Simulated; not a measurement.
# MgF2 (P4_2/mnm): P_Mg, q = 0

Wanted: the geometry of P_Mg at charge 0 in MgF2 (P4_2/mnm), and the states that it brings. We take a cell of 72 host atoms with 1 Mg taken out and 1 P put in.

Main program and level: unnamed code; plane-wave PAW DFT, PBEsol; relaxation and single points of a defect supercell.

**1. The structure**

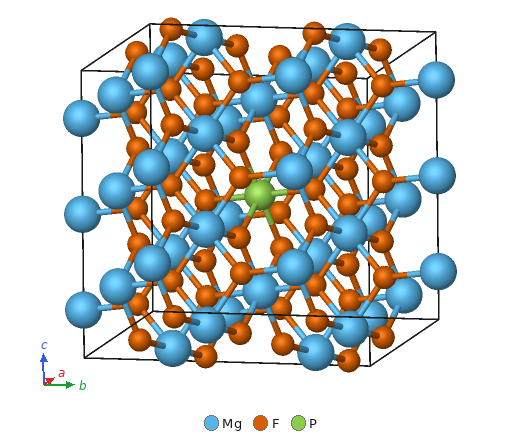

The starting structure, seen slightly off an axis (magnesium blue, fluorine orange, phosphorus green). Some periodic images of atoms are drawn too.

The cell holds 72 atoms: 23 Mg, 48 F and 1 P. Its edges and angles: a = 9.279 Å, b = 9.279 Å, c = 9.191 Å, α = 90.0°, β = 90.0°, γ = 90.0°. It derives from MgF2 (space group P4_2/mnm). Nearest the centre at fractional (0.500, 0.500, 0.667): P68 at 0.00 Å, F15 at 1.99 Å, F71 at 1.99 Å, F28 at 2.00 Å, F54 at 2.00 Å, F34 at 2.00 Å, F48 at 2.00 Å, Mg62 at 3.06 Å.

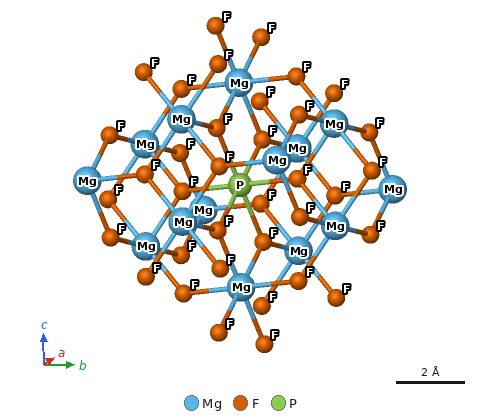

The atoms within 5 Å of the centre.

Screening for the image-charge correction: ε∞ = (2.03, 2.03, 2.06), ε0 = (5.73, 5.73, 4.84), from a response run on this crystal (DFPT, PBEsol) at that run's own cell.

The cell's shortest repeat is 9.2 Å.

The run is spin-polarised, with the moment locked to 1 μB.

**2. Geometry, PBEsol**

Random displacements of about 0.05 Å break the site symmetry at the start, so that the relaxation can reach a distorted minimum if there is one. Forces are taken at one point at (¼, ¼, ¼). The electron count is odd, so at least one spin is unpaired; this run locks the moment at 1 μB.

File q0_M1.relax/input.yaml:

```yaml
crystal:
  lattice:
    - [9.27873723, 0.0, 0.0]
    - [0.0, 9.27873723, 0.0]
    - [0.0, 0.0, 9.19092355]
  atoms:
    - { symbol: Mg, position: [0.25, 0.25, 0.16666667] }
    - { symbol: Mg, position: [0.0, 0.0, 0.0] }
    - { symbol: F, position: [0.34826869, 0.34826869, 0.0] }
    - { symbol: F, position: [0.40173131, 0.09826869, 0.16666667] }
    - { symbol: F, position: [0.15173131, 0.15173131, 0.0] }
    - { symbol: F, position: [0.09826869, 0.40173131, 0.16666667] }
    - { symbol: Mg, position: [0.25, 0.25, 0.5] }
    - { symbol: Mg, position: [0.0, 0.0, 0.33333333] }
    - { symbol: F, position: [0.34826869, 0.34826869, 0.33333333] }
    - { symbol: F, position: [0.40173131, 0.09826869, 0.5] }
    - { symbol: F, position: [0.15173131, 0.15173131, 0.33333333] }
    - { symbol: F, position: [0.09826869, 0.40173131, 0.5] }
    - { symbol: Mg, position: [0.25, 0.25, 0.83333333] }
    - { symbol: Mg, position: [0.0, 0.0, 0.66666667] }
    - { symbol: F, position: [0.34826869, 0.34826869, 0.66666667] }
    - { symbol: F, position: [0.40173131, 0.09826869, 0.83333333] }
    - { symbol: F, position: [0.15173131, 0.15173131, 0.66666667] }
    - { symbol: F, position: [0.09826869, 0.40173131, 0.83333333] }
    - { symbol: Mg, position: [0.25, 0.75, 0.16666667] }
    - { symbol: Mg, position: [0.0, 0.5, 0.0] }
    - { symbol: F, position: [0.34826869, 0.84826869, 0.0] }
    - { symbol: F, position: [0.40173131, 0.59826869, 0.16666667] }
    - { symbol: F, position: [0.15173131, 0.65173131, 0.0] }
    - { symbol: F, position: [0.09826869, 0.90173131, 0.16666667] }
    - { symbol: Mg, position: [0.25, 0.75, 0.5] }
    - { symbol: Mg, position: [0.0, 0.5, 0.33333333] }
    - { symbol: F, position: [0.34826869, 0.84826869, 0.33333333] }
    - { symbol: F, position: [0.40173131, 0.59826869, 0.5] }
    - { symbol: F, position: [0.15173131, 0.65173131, 0.33333333] }
    - { symbol: F, position: [0.09826869, 0.90173131, 0.5] }
    - { symbol: Mg, position: [0.25, 0.75, 0.83333333] }
    - { symbol: Mg, position: [0.0, 0.5, 0.66666667] }
    - { symbol: F, position: [0.34826869, 0.84826869, 0.66666667] }
    - { symbol: F, position: [0.40173131, 0.59826869, 0.83333333] }
    - { symbol: F, position: [0.15173131, 0.65173131, 0.66666667] }
    - { symbol: F, position: [0.09826869, 0.90173131, 0.83333333] }
    - { symbol: Mg, position: [0.75, 0.25, 0.16666667] }
    - { symbol: Mg, position: [0.5, 0.0, 0.0] }
    - { symbol: F, position: [0.84826869, 0.34826869, 0.0] }
    - { symbol: F, position: [0.90173131, 0.09826869, 0.16666667] }
    - { symbol: F, position: [0.65173131, 0.15173131, 0.0] }
    - { symbol: F, position: [0.59826869, 0.40173131, 0.16666667] }
    - { symbol: Mg, position: [0.75, 0.25, 0.5] }
    - { symbol: Mg, position: [0.5, 0.0, 0.33333333] }
    - { symbol: F, position: [0.84826869, 0.34826869, 0.33333333] }
    - { symbol: F, position: [0.90173131, 0.09826869, 0.5] }
    - { symbol: F, position: [0.65173131, 0.15173131, 0.33333333] }
    - { symbol: F, position: [0.59826869, 0.40173131, 0.5] }
    - { symbol: Mg, position: [0.75, 0.25, 0.83333333] }
    - { symbol: Mg, position: [0.5, 0.0, 0.66666667] }
    - { symbol: F, position: [0.84826869, 0.34826869, 0.66666667] }
    - { symbol: F, position: [0.90173131, 0.09826869, 0.83333333] }
    - { symbol: F, position: [0.65173131, 0.15173131, 0.66666667] }
    - { symbol: F, position: [0.59826869, 0.40173131, 0.83333333] }
    - { symbol: Mg, position: [0.75, 0.75, 0.16666667] }
    - { symbol: Mg, position: [0.5, 0.5, 0.0] }
    - { symbol: F, position: [0.84826869, 0.84826869, 0.0] }
    - { symbol: F, position: [0.90173131, 0.59826869, 0.16666667] }
    - { symbol: F, position: [0.65173131, 0.65173131, 0.0] }
    - { symbol: F, position: [0.59826869, 0.90173131, 0.16666667] }
    - { symbol: Mg, position: [0.75, 0.75, 0.5] }
    - { symbol: Mg, position: [0.5, 0.5, 0.33333333] }
    - { symbol: F, position: [0.84826869, 0.84826869, 0.33333333] }
    - { symbol: F, position: [0.90173131, 0.59826869, 0.5] }
    - { symbol: F, position: [0.65173131, 0.65173131, 0.33333333] }
    - { symbol: F, position: [0.59826869, 0.90173131, 0.5] }
    - { symbol: Mg, position: [0.75, 0.75, 0.83333333] }
    - { symbol: P, position: [0.5, 0.5, 0.66666667] }
    - { symbol: F, position: [0.84826869, 0.84826869, 0.66666667] }
    - { symbol: F, position: [0.90173131, 0.59826869, 0.83333333] }
    - { symbol: F, position: [0.65173131, 0.65173131, 0.66666667] }
    - { symbol: F, position: [0.59826869, 0.90173131, 0.83333333] }
  host:
    repeats: [2, 2, 3]
    atoms:
      - { symbol: Mg, position: [0.5, 0.5, 0.5] }
      - { symbol: Mg, position: [0.0, 0.0, 0.0] }
      - { symbol: F, position: [0.69653738, 0.69653738, 0.0] }
      - { symbol: F, position: [0.80346262, 0.19653738, 0.5] }
      - { symbol: F, position: [0.30346262, 0.30346262, 0.0] }
      - { symbol: F, position: [0.19653738, 0.80346262, 0.5] }
basis:
  ecutwfc: 420
  xc_grid: 2
hamiltonian:
  xc: pbesol
  pseudopotentials: { kind: paw, paw: { folder: soft_1 }, xc_functional: pbe }
kpoints:
  mp_grid: { grid: [1, 1, 1], shift: [0.25, 0.25, 0.25] }
magnetization:
  spin_polarized: true
  initial_magnetization: 1
  spin_locking: { lock_magnetization: hard }
scf:
  occupations: { method: fixed }
  max_iter: 60
output:
  forces: true
  charged_corrections:
    epsilon: [2.03, 2.03, 2.06]
    static_epsilon: [5.73, 5.73, 4.84]
    defect_position: [0.5, 0.5, 0.666667]
relax:
  f_tol: 0.02
  max_steps: 80
  random_displacement: { amplitude: 0.05, seed: 5016 }
checkpoint:
  write: "../q0_M1.relax.run"
  compress: false
  write_wavefunctions: true
  write_every: 100000
```

Run with:

```console
> dft run input.yaml --threads 4 --pin off --max-ram 15073MiB --backend cpu --events-out ev --progress --plain --runs-dir out
```

Numbers of over 12 decimals in the logs are rounded to 6 here.

Output:

```text
[... repeated set-up lines and file paths are left out, and long positions are rounded to six places ...]
Engine: dft, aarch64-unknown-linux-gnu
Pseudopotentials: kind: paw
Pseudopotential: Mg, paw, valence charge 10, recommended cutoff 420 eV (normal), soft_1/Mg.paw
Pseudopotential: F, paw, valence charge 7, recommended cutoff 420 eV (normal), soft_1/F.paw
Pseudopotential: P, paw, valence charge 5, recommended cutoff 420 eV (normal), soft_1/P.paw
Functional definition: PBEsol
  exchange = pbesol_x
  correlation = pbesol_c
Crystal: 72 atoms, lattice volume = 791.292 Å³
Basis set: ecut = 420 eV, 15483 PW (Γ), exchange–correlation on 128×128×128 points (8 copies of the dense FFT grid, shifted against one another)
Bands: 358, of which v1, the nominal top of the filled ones, is band 286 counted from 1 (285 counted from 0)
Symmetry: 1 space group operations
k-points: 1
Non-local potential: Mg, projectors of the file, l = 0: 3, l = 1: 2, l = 2: 1
Non-local potential: F, projectors of the file, l = 0: 2, l = 1: 2, l = 2: 1
Non-local potential: P, projectors of the file, l = 0: 2, l = 1: 2, l = 2: 1
PAW form: soft (Blöchl's): semilocal exchange-correlation on the pseudo side does not see the compensation charge
PAW frozen core: Mg, regenerated for the run's functional, and the local potential with it (the file was generated under x = pbe(κ = 0.804, μ = 0.219515), c = pbe(β = 0.066725))
PAW frozen core: F, regenerated for the run's functional, and the local potential with it (the file was generated under x = pbe(κ = 0.804, μ = 0.219515), c = pbe(β = 0.066725))
PAW frozen core: P, regenerated for the run's functional, and the local potential with it (the file was generated under x = pbe(κ = 0.804, μ = 0.219515), c = pbe(β = 0.066725))
PAW one-centre angular grid: Mg, 110 points (default); XC on 64 Gauss nodes
PAW one-centre angular grid: F, 110 points (default); XC on 64 Gauss nodes
PAW one-centre angular grid: P, 110 points (default); XC on 64 Gauss nodes
Initial density: superposition of atomic densities (chi_scale 0.1, normalization cell, long waves kept (reshape's long-wave potential 0.30 eV rms))
Starting moments: Σ|m| = 1 μB on 72 of 72 sites
Initial wavefunctions: pseudopotential atomic-orbital guess
Functional: x = pbesol(κ = 0.804, μ = 0.123457), c = pbesol(β = 0.046)
SCF iter   1: F=—  HF=-83275.795814 eV  |F-HF|=—  |Δ(HF+E_count)|=         —  Δρ=5.82e-2 (↑5.68e-2 ↓5.82e-2)  dr2=8.00e1  dr2_m=1.37e-2  M=1.000 μB ∫|m|=1.001 μB  β_m=0.30  ethr=3.10e-3  ⟨swp⟩=4.0  Hψ=2276  notcnv=0  defer=140
preconditioner: auto → Resta (q_TF=auto, 2.584 Å⁻¹)  ε∞=3.7  [insulator: Δε(μ)=1.006 eV  Ē_g=13.745 eV  n_scr=250 (ndim 8)  ℏωp=22.5 eV  f_vac=0.004  ε∞_Penn≈3.7]
spin=Collinear: Resta preconditioning applied to the charge; magnetization (m = ρ↑ − ρ↓) channel mixes plain (no charge-response kernel on spin).
SCF iter   2: F=—  HF=-83258.135983 eV  |F-HF|=—  |Δ(HF+E_count)|=    1.77e1  Δρ=3.49e-2 (↑3.37e-2 ↓3.49e-2)  dr2=3.43e1  dr2_m=6.58e-3  M=1.000 μB ∫|m|=1.003 μB  β_m=0.52  ethr=3.10e-3  ⟨swp⟩=2.0  Hψ=1302  notcnv=0  defer=134
SCF iter   3: F=—  HF=-83248.946017 eV  |F-HF|=—  |Δ(HF+E_count)|=    9.19e0  Δρ=1.38e-2 (↑1.38e-2 ↓9.81e-3)  dr2=4.54e0  dr2_m=2.22e-1  M=1.000 μB ∫|m|=1.064 μB  β_m=0.61  ethr=3.10e-3  ⟨swp⟩=3.0  Hψ=1304  notcnv=0  defer=140
SCF iter   4: F=—  HF=-83248.155973 eV  |F-HF|=—  |Δ(HF+E_count)|=   7.90e-1  Δρ=5.25e-3 (↑5.25e-3 ↓4.03e-3)  dr2=8.37e-1  dr2_m=2.68e-2  M=1.000 μB ∫|m|=1.053 μB  β_m=0.79  ethr=7.94e-4  ⟨swp⟩=3.0  Hψ=1066  notcnv=0  defer=141
SCF iter   5: F=—  HF=-83248.018807 eV  |F-HF|=—  |Δ(HF+E_count)|=   1.37e-1  Δρ=1.79e-3 (↑1.79e-3 ↓1.74e-3)  dr2=6.69e-2  dr2_m=1.26e-3  M=1.000 μB ∫|m|=1.056 μB  β_m=0.79  ethr=1.47e-4  ⟨swp⟩=3.0  Hψ=1074  notcnv=0  defer=140
SCF iter   6: F=—  HF=-83248.022351 eV  |F-HF|=—  |Δ(HF+E_count)|=   3.54e-3  Δρ=1.09e-3 (↑1.09e-3 ↓9.42e-4)  dr2=2.10e-2  dr2_m=4.09e-4  M=1.000 μB ∫|m|=1.055 μB  β_m=0.78  ethr=1.17e-5  ⟨swp⟩=3.5  Hψ=1070  notcnv=0  defer=141
SCF iter   7: F=—  HF=-83248.023762 eV  |F-HF|=—  |Δ(HF+E_count)|=   1.41e-3  Δρ=4.04e-4 (↑4.04e-4 ↓3.92e-4)  dr2=3.67e-3  dr2_m=2.34e-5  M=1.000 μB ∫|m|=1.054 μB  β_m=0.84  ethr=3.68e-6  ⟨swp⟩=2.0  Hψ=972  notcnv=0  defer=141
SCF iter   8: F=—  HF=-83248.026203 eV  |F-HF|=—  |Δ(HF+E_count)|=   2.44e-3  Δρ=1.76e-4 (↑1.76e-4 ↓1.50e-4)  dr2=5.53e-4  dr2_m=6.46e-6  M=1.000 μB ∫|m|=1.054 μB  β_m=0.69  ethr=6.43e-7  ⟨swp⟩=2.5  Hψ=1042  notcnv=0  defer=141
SCF iter   9: F=—  HF=-83248.026207 eV  |F-HF|=—  |Δ(HF+E_count)|=   3.81e-6  Δρ=3.86e-5 (↑3.86e-5 ↓2.59e-5)  dr2=2.46e-5  dr2_m=2.42e-6  M=1.000 μB ∫|m|=1.054 μB  β_m=0.85  ethr=9.68e-8  ⟨swp⟩=3.0  Hψ=970  notcnv=0  defer=141
SCF iter  10: F=-83248.026227 eV  HF=-83248.026228 eV  |F-HF|=1.09e-6  |Δ(HF+E_count)|=   2.12e-5  Δρ=1.22e-5 (↑1.22e-5 ↓1.04e-5)  dr2=3.06e-6  dr2_m=5.24e-8  M=1.000 μB ∫|m|=1.054 μB  ethr=1.75e-9  ⟨swp⟩=4.5  Hψ=2112  notcnv=0
SCF 1 converged in 10 iterations: F = -83248.026227 eV  dr2 = 3.06e-6
  greatest PAW one-centre occupation: 1.000 electrons in one spin orbital (limit 2), on the Mg atom at site 6 (counted from 0), in its partial waves of l = 0
relax step   1: F+E_penalty+E_count = -83248.02622662 eV  Δ(F+E_penalty+E_count) = +0.000e0 eV  max|allowed force component| = 2.464e0 eV/Å  Δτ_max = 0.0000 Å  (10 SCF iters, dr2 threshold 1.00e-5 eV, accepted)
[... the SCF cycles and remarks between the steps are left out from here to the last step ...]
relax step   2: F+E_penalty+E_count = -83249.33057193 eV  Δ(F+E_penalty+E_count) = -1.304e0 eV  max|allowed force component| = 1.406e0 eV/Å  Δτ_max = 0.1201 Å  (6 SCF iters, dr2 threshold 1.00e-4 eV, accepted)
relax step   3: F+E_penalty+E_count = -83250.04683477 eV  Δ(F+E_penalty+E_count) = -7.163e-1 eV  max|allowed force component| = 4.320e-1 eV/Å  Δτ_max = 0.2000 Å  (6 SCF iters, dr2 threshold 1.00e-4 eV, accepted)
relax step   4: F+E_penalty+E_count = -83250.23076169 eV  Δ(F+E_penalty+E_count) = -1.839e-1 eV  max|allowed force component| = 4.038e-1 eV/Å  Δτ_max = 0.2000 Å  (7 SCF iters, dr2 threshold 1.76e-5 eV, accepted)
relax step   5: F+E_penalty+E_count = -83250.28443573 eV  Δ(F+E_penalty+E_count) = -5.367e-2 eV  max|allowed force component| = 1.785e-1 eV/Å  Δτ_max = 0.0451 Å  (5 SCF iters, dr2 threshold 1.54e-5 eV, accepted)
relax step   6: F+E_penalty+E_count = -83250.29230922 eV  Δ(F+E_penalty+E_count) = -7.873e-3 eV  max|allowed force component| = 1.343e-1 eV/Å  Δτ_max = 0.0510 Å  (7 SCF iters, dr2 threshold 6.22e-6 eV, accepted)
relax step   7: F+E_penalty+E_count = -83250.30179621 eV  Δ(F+E_penalty+E_count) = -9.487e-3 eV  max|allowed force component| = 2.837e-2 eV/Å  Δτ_max = 0.0237 Å  (6 SCF iters, dr2 threshold 3.52e-6 eV, accepted)
relax step   8: F+E_penalty+E_count = -83250.30220157 eV  Δ(F+E_penalty+E_count) = -4.054e-4 eV  max|allowed force component| = 2.127e-2 eV/Å  Δτ_max = 0.0082 Å  (6 SCF iters, accepted)
SCF iter   1: F=—  HF=-83250.301137 eV  |F-HF|=—  |Δ(HF+E_count)|=         —  Δρ=3.79e-4 (↑3.76e-4 ↓3.79e-4)  dr2=3.01e-3  dr2_m=4.62e-5  M=1.000 μB ∫|m|=1.059 μB  β_m=0.30  ethr=4.32e-6  ⟨swp⟩=5.5  Hψ=1372  notcnv=0  defer=141
SCF iter   2: F=—  HF=-83250.300669 eV  |F-HF|=—  |Δ(HF+E_count)|=   4.68e-4  Δρ=2.39e-4 (↑2.39e-4 ↓2.35e-4)  dr2=9.57e-4  dr2_m=2.66e-5  M=1.000 μB ∫|m|=1.059 μB  β_m=0.47  ethr=5.27e-7  ⟨swp⟩=2.0  Hψ=1103  notcnv=0  defer=141
SCF iter   3: F=—  HF=-83250.300501 eV  |F-HF|=—  |Δ(HF+E_count)|=   1.67e-4  Δρ=7.99e-5 (↑7.99e-5 ↓7.50e-5)  dr2=1.02e-4  dr2_m=5.15e-6  M=1.000 μB ∫|m|=1.058 μB  β_m=0.54  ethr=1.68e-7  ⟨swp⟩=2.0  Hψ=970  notcnv=0  defer=137
SCF iter   4: F=—  HF=-83250.300512 eV  |F-HF|=—  |Δ(HF+E_count)|=   1.03e-5  Δρ=2.45e-5 (↑2.45e-5 ↓1.69e-5)  dr2=7.82e-6  dr2_m=5.39e-7  M=1.000 μB ∫|m|=1.058 μB  β_m=0.73  ethr=1.78e-8  ⟨swp⟩=2.5  Hψ=1107  notcnv=0  defer=137
SCF iter   5: F=—  HF=-83250.302331 eV  |F-HF|=—  |Δ(HF+E_count)|=   1.82e-3  Δρ=7.94e-6 (↑7.94e-6 ↓7.79e-6)  dr2=1.11e-6  dr2_m=1.65e-8  M=1.000 μB ∫|m|=1.058 μB  β_m=0.65  ethr=1.37e-9  ⟨swp⟩=2.5  Hψ=1107  notcnv=0  defer=137
iter 6 did not close the SCF: its close was put off for a magnetic moment that had not settled (scf_convergence_deferred on its scf_iter line)
SCF iter   6: F=-83250.302331 eV  HF=-83250.302331 eV  |F-HF|=3.12e-8  |Δ(HF+E_count)|=   1.56e-7  Δρ=2.27e-6 (↑2.18e-6 ↓2.27e-6)  dr2=8.09e-8  dr2_m=4.61e-9  M=1.000 μB ∫|m|=1.058 μB  β_m=0.75  ethr=1.75e-11  ⟨swp⟩=3.5  Hψ=2503  notcnv=0
SCF iter   7: F=-83250.302331 eV  HF=-83250.302331 eV  |F-HF|=2.69e-9  |Δ(HF+E_count)|=   5.06e-8  Δρ=5.59e-7 (↑5.31e-7 ↓5.59e-7)  dr2=5.66e-9  dr2_m=1.80e-10  M=1.000 μB ∫|m|=1.058 μB  ethr=1.42e-11  ⟨swp⟩=2.0  Hψ=2345  notcnv=0
SCF 9 converged in 7 iterations: F = -83250.302331 eV  dr2 = 5.66e-9
relax step   9: F+E_penalty+E_count = -83250.30233135 eV  Δ(F+E_penalty+E_count) = -1.298e-4 eV  max|allowed force component| = 1.782e-2 eV/Å  Δτ_max = 0.0151 Å  (7 SCF iters, accepted)
NSCF: frozen V_eff on 1 k-points
the band table was solved once a step of the walk had ended and its energy, with any forces and stress, was formed, with the checks that follow a solve (2970 applications of the Hamiltonian). They found nothing against the state; [...]
SCF converged after 7 iterations
Stability checked in part: among states of this total moment the steps that led to this state did not find it unstable. No probe was made; neither looks for a lower state of another moment (fixed_total_moment; see scf.lower_state_search)
Magnetization: 1.0000 μB (286.0000 up, 285.0000 down)
Absolute magnetization: 1.0642 μB (∫|ρ↑−ρ↓|, with the PAW one-centre terms)
Spin contamination: 0.0028 ħ² per cell (⟨S²⟩ above its minimum at these occupations)
Per-site moments (μB) at R_I (Å): [(-5.263971610762385e-7, 0.820066), (7.48754084898644e-7, 0.813322), (9.167460195262943e-5, 0.821075), [... 69 left out ...]
Free energy (F): -83250.302331 eV
Harris-Foulkes:  -83250.302331 eV  (|F-HF|=2.69e-9)
Internal energy: -83250.302331 eV  (E = F + TS)
E sigma→0 (E₀):  -83250.302331 eV
Fermi energy:    6.652192 (↑ 6.652192, ↓ 3.780485) eV
--- Per-component energies (eV) ---
  E_band       = -9530.658816
  E_kinetic    = 11243.018486
  E_local      = -65330.206726  (includes V_loc(G=0)·N_el)
  E_nonlocal   = 8727.451484
  E_hartree    = 22945.452881
  E_xc         = -4351.204231
  E_vxc        = -5588.089515  (∫ρ·V_xc dr)
  E_paw        = -16726.096958  (= ΣΔE_a)
  E_vpaw       = -4473.770574  (= ΣTr[D̂ρ^β])
  E_aug_tail   = 0.030187  (compensation charges beyond the density's cutoff)
  E_ewald      = -39762.184632
  E_core_change = 3.437177  (= ΣΔE_core)
  E_smearing   = -0.000000  (= −TS)
  E_closure    = 0.000000  (closes the sum)
  Σ components = -83250.302331   (vs F -83250.302331, Δ=0.00e0)
--- Forces (eV/Å), atoms counted from 1 ---
  atom   1  Mg    -0.00146811    -0.00143365    -0.00046653
  atom   2  Mg     0.00539381    -0.00360812     0.00274437
  [... 12 atoms left out ...]
  atom  15  F      0.00615752    -0.00047924     0.01258539
  [... 12 atoms left out ...]
  atom  28  F      0.01460211     0.00608680     0.00759482
  [... 5 atoms left out ...]
  atom  34  F     -0.01193608     0.00685905    -0.00109693
  atom  35  F      0.00407497    -0.00248390     0.00088954
  [... 12 atoms left out ...]
  atom  48  F      0.01183533    -0.00447979    -0.00460706
  [... 5 atoms left out ...]
  atom  54  F     -0.01781548    -0.00138986    -0.01453273
  [... 1 atom left out ...]
  atom  56  Mg     0.00350241    -0.00192263     0.00658599
  [... 5 atoms left out ...]
  atom  62  Mg    -0.00815100     0.00183273    -0.00042002
  [... 5 atoms left out ...]
  atom  68  P      0.01316831     0.00350069    -0.00531087
  [... 2 atoms left out ...]
  atom  71  F     -0.01564108    -0.00888328    -0.01080963
  [... 1 atom left out ...]
  max |Σ_I F_I| component: 5.56e-5 eV/Å
--- Band table (eV) ---
  k-point 0 ↑: bands = ["-68.3398", "-68.3368", "-68.3269", "-68.3198", [... 350 left out ...] "17.7726", "17.8174", "17.8627", "17.9093"]
  k-point 0 ↓: bands = ["-68.3398", "-68.3368", "-68.3270", "-68.3198", [... 350 left out ...] "17.7802", "17.8255", "17.8706", "17.9265"]
--- Relaxed structure (9 steps of the walk, 9 accepted, 0 SCFs on fresh bases) ---
  F+E_penalty+E_count = -83250.30233135 eV   max|allowed force component| = 1.782e-2 eV/Å
  atoms:
    - { symbol: Mg, position: [0.250255, 0.250012, 0.166872] }
    - { symbol: Mg, position: [0.000383, -0.000424, 0.001175] }
    [... 12 atoms left out ...]
    - { symbol: F, position: [0.348516, 0.348540, 0.666625] }
    [... 12 atoms left out ...]
    - { symbol: F, position: [0.404339, 0.593726, 0.495524] }
    [... 5 atoms left out ...]
    - { symbol: F, position: [0.385269, 0.614994, 0.879594] }
    - { symbol: F, position: [0.151924, 0.652439, 0.668612] }
    [... 12 atoms left out ...]
    - { symbol: F, position: [0.614899, 0.384820, 0.455106] }
    [... 5 atoms left out ...]
    - { symbol: F, position: [0.595449, 0.404782, 0.839069] }
    [... 1 atom left out ...]
    - { symbol: Mg, position: [0.497245, 0.502929, 0.006678] }
    [... 5 atoms left out ...]
    - { symbol: Mg, position: [0.503504, 0.496568, 0.327203] }
    [... 5 atoms left out ...]
    - { symbol: P, position: [0.499302, 0.499694, 0.666982] }
    [... 2 atoms left out ...]
    - { symbol: F, position: [0.652123, 0.652433, 0.667072] }
    [... 1 atom left out ...]
```

It took 3.9 min on 4 threads of Arm Neoverse V1, shared host; peak memory 3.1 GiB.

(Continued in part 2 of 2.)

[Logs are printed without paths, hosts, clocks, repeated set-up lines and the standing remarks that a program may print on its own settings, such as how far it seeks lower states.]

[Hosts, paths, dates, database ids (printed as entryN), source tags and the programs' standing remarks are cut or masked in the printed files.]

[A defect's name tells the site on which it was built; relaxed atoms can leave that site.]

[For some hosts the program warned that the k-mesh of the response run may be too coarse for force constants and the static dielectric constant; such warnings are not shown here.]
